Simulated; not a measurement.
# YCr2Si2: parallel and opposed starts, part 2 of 2

Aim: find out whether YCr2Si2 carries moments, and which collinear order costs least.

Plane-wave spin-polarised DFT; first run at PBEsol; each input names its own settings.

So far, largest site moment (μB): step 2 (start 1: ferro ++) 0.558; step 3 (antiferromagnetic, start moments [0.0, 2.5, -2.5, 0.0, 0.0] μB …) 1.68.

## 4. Order 3, typed as antiferro q=(1/2,1/2,1/2) +−−+

Level of this step: PBEsol; plane-wave spin-polarised DFT, collinear, default PAW files, self-consistent single point.

Wavevectors q are in fractions of the reciprocal vectors of the first cell as typed.

The cell is doubled to 10 atoms to hold this order.

input.yaml reads:

```yaml
crystal:
  lattice:
    - [-3.854066, 3.854066, 10.706088]
    - [0.0, 0.0, 10.706088]
    - [0.0, 3.854066, 0.0]
  atoms:
    - { symbol: "Y", position: [0.0, 0.0, 0.0] }
    - { symbol: "Y", position: [0.5, 0.0, 0.0] }
    - { symbol: Cr, position: [0.0, 0.25, 0.5], spin: 2.5 }
    - { symbol: Cr, position: [0.5, 0.25, 0.5], spin: -2.5 }
    - { symbol: Cr, position: [0.5, 0.75, 0.5], spin: -2.5 }
    - { symbol: Cr, position: [0.0, 0.75, 0.5], spin: 2.5 }
    - { symbol: Si, position: [0.0, 0.615627, 0.0] }
    - { symbol: Si, position: [0.5, 0.615627, 0.0] }
    - { symbol: Si, position: [0.0, 0.384373, 0.0] }
    - { symbol: Si, position: [0.5, 0.384373, 0.0] }
magnetization:
  spin_polarized: true
kpoints:
  mp_grid: { grid: [7, 14, 14] }
hamiltonian:
  xc: pbesol
scf:
  occupations: { method: fermi_dirac, width: 0.1 }
  lower_state_search: "off"
checkpoint:
  write: ground.run
  compress: false
  write_wavefunctions: false
  write_every: 100000
```

Launch:

```bash
$ dft run input.yaml --threads 4 --pin off --max-ram 8192MiB --backend cpu --events-out ev --progress --plain --runs-dir out
```

Numbers of over 12 decimals in the logs are rounded to 6 here.

The program printed:

```text
[...]
Crystal: 10 atoms, lattice volume = 159.026 Å³
Basis set: ecut = 420 eV, 3099 PW (Γ), FFT grids on a1−a2−a3, a2, a3
Bands: 63, of which v1, the nominal top of the filled ones, is band 47 counted from 1 (46 counted from 0)
Symmetry: 16 space group operations
[...]
k-points: 144 of 1372
[...]
Starting moments: Σ|m| = 10 μB on 4 of 10 sites
[...]
Free energy (F): -23477.745839 eV
[...]
Internal energy: -23477.485630 eV  (E = F + TS)
E sigma→0 (E₀):  -23477.615735 eV
Entropy (-TS):   -0.260209 eV (-26.021 meV/atom)
Fermi energy:    12.886997 eV
[...]
[key lines of the parts left out:]
SCF converged after 16 iterations
Magnetization: -0.0000 μB (47.0000 up, 47.0000 down)
```

Elapsed: 84 s, on 4 threads of Arm Neoverse V1, shared host; peak memory 2 GiB; 5.5 min of CPU time.

Site moment by atom:

| atom | site moment (μB) |
| --- | --- |
| Y1 | 0.00 |
| Y2 | 0.00 |
| Cr3 | 1.21 |
| Cr4 | -1.21 |
| Cr5 | -1.21 |
| Cr6 | 1.21 |
| Si7 | 0.00 |
| Si8 | 0.00 |
| Si9 | 0.00 |
| Si10 | 0.00 |

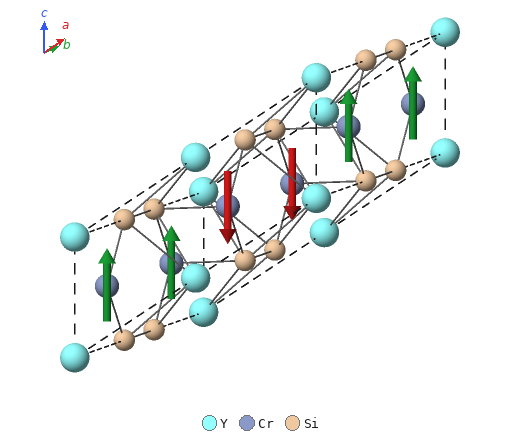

Site moment as arrows, the longest 1.21 μB. Up and down stand for the sign. Arrows give size and sign along the axis of quantisation, drawn up and down the page. The two directions have two colours. Bonds to atoms that aren't drawn are left out. Some periodic images of atoms are drawn too.

The run ends antiferromagnetic, with moments up to 1.21 μB, 15.4 meV an atom below the first run in free energy.

## 5. Run 4 (antiferro q=(0,0,1/2) +−−+)

The density is converged from the given moments; the state reached depends on that start.

The cell is doubled to 10 atoms to hold this order.

This run holds the same structure in another cell (a 12.014 → 6.007 Å, b 10.706 → 6.007 Å, c 3.854 → 12.014 Å, α 90.0 → 142.6°, β 71.3 → 142.6°, γ 27.0 → 54.0°).

input.yaml, the sections that differ from step 4:

```yaml
crystal:
  lattice:
    - [-1.927033, 1.927033, 5.353044]
    - [1.927033, -1.927033, 5.353044]
    - [3.854066, 3.854066, -10.706088]
  atoms:
    - { symbol: "Y", position: [0.0, 0.0, 0.0] }
    - { symbol: "Y", position: [0.0, 0.0, 0.5] }
    - { symbol: Cr, position: [0.75, 0.25, 0.25], spin: 2.5 }
    - { symbol: Cr, position: [0.75, 0.25, 0.75], spin: -2.5 }
    - { symbol: Cr, position: [0.25, 0.75, 0.25], spin: -2.5 }
    - { symbol: Cr, position: [0.25, 0.75, 0.75], spin: 2.5 }
    - { symbol: Si, position: [0.615627, 0.615627, 0.0] }
    - { symbol: Si, position: [0.615627, 0.615627, 0.5] }
    - { symbol: Si, position: [0.384373, 0.384373, 0.0] }
    - { symbol: Si, position: [0.384373, 0.384373, 0.5] }
kpoints:
  mp_grid: { grid: [14, 14, 7] }
# magnetization, hamiltonian, scf, checkpoint: as in step 4
```

The program printed:

```text
[...]
Crystal: 10 atoms, lattice volume = 159.026 Å³
Basis set: ecut = 420 eV, 3099 PW (Γ), FFT grids on a1+a2+a3, a2, −a1+a2
Bands: 63, of which v1, the nominal top of the filled ones, is band 47 counted from 1 (46 counted from 0)
Symmetry: 8 space group operations
[...]
k-points: 228 of 1372
[...]
Starting moments: Σ|m| = 10 μB on 4 of 10 sites
[...]
Free energy (F): -23477.539795 eV
[...]
Internal energy: -23477.164579 eV  (E = F + TS)
E sigma→0 (E₀):  -23477.352187 eV
Entropy (-TS):   -0.375216 eV (-37.522 meV/atom)
Fermi energy:    12.930933 eV
[...]
[key lines of the parts left out:]
SCF converged after 22 iterations
Magnetization: 0.0000 μB (47.0000 up, 47.0000 down)
```

Wall time 87 s (4 threads); peak memory 2.5 GiB.

The run ends non-magnetic by the rule used here (no moment over 0.15 μB; the largest is 0.000), 5.22 meV an atom above the first run in free energy.

## 6. Energies of the orders

Lowest of the starts tried; no proof of the ground state; «order kept» is no where a typed moment turned over or fell under 0.15 μB. Ranking, by row:

| typed order | final state | order kept | energy over the lowest (meV an atom) | energy (meV a magnetic atom) | largest moment (μB) | net moment (μB a cell) | atoms |
| --- | --- | --- | --- | --- | --- | --- | --- |
| antiferro +- | antiferromagnetic | yes | 0 | 0 | 1.68 | 0 | 5 |
| antiferro q=(1/2,1/2,1/2) +--+ | antiferromagnetic | yes | 24.84 | 62.09 | 1.213 | 0 | 10 |
| ferro ++ | ferromagnetic | yes | 40.22 | 100.5 | 0.558 | 1.162 | 5 |
| antiferro q=(0,0,1/2) +--+ | non-magnetic | no | 45.44 | 113.6 | 0 | 0 | 10 |

## 7. What came out

```json
{
 "lowest state found": "antiferromagnetic (typed antiferro +−)",
 "largest site moment in that state": "1.68 μB",
 "net moment a cell in that state": "0 μB",
 "next state": "antiferromagnetic, 62.1 meV a magnetic atom higher"
}
```

Of the runs that finished, the antiferromagnetic state from the start «antiferro +−» lies lowest, with moments up to 1.68 μB, 62 meV a magnetic atom below the next, another antiferromagnetic state. 1 of 4 starts lost or turned typed moments, so their energies belong to the state reached, not the one typed. These are free energies at a smearing of 0.1 eV; extrapolated to zero width the step to the next state is 76.0 meV a magnetic atom.

Caveats: Only free energies at a smearing of 0.1 eV are compared; with states at the Fermi level the differences shift at zero width. Only 4 distinct end states were reached, which is no proof of the ground state: further patterns and wavevectors are not in the ranking. The cell is a computed entry of a database, at its computed volume; whether it is the phase that this substance takes at low temperature was not checked, so the results belong to this structure alone. The program's own search for lower states was off in the run that this rests on.

[Logs and program files are shortened in this print: banners, set-up blocks, solver, clock and traceback lines can be left out without a mark of their own.]

[Logs are printed without paths, hosts, clocks, repeated set-up lines and the standing remarks that a program may print on its own settings, such as how far it seeks lower states.]

[Hosts, paths, dates, database ids (printed as entryN), source tags and the programs' standing remarks are cut or masked in the printed files.]

[Where a cell is said to come from a database of computed structures, the database is the Materials Project.]
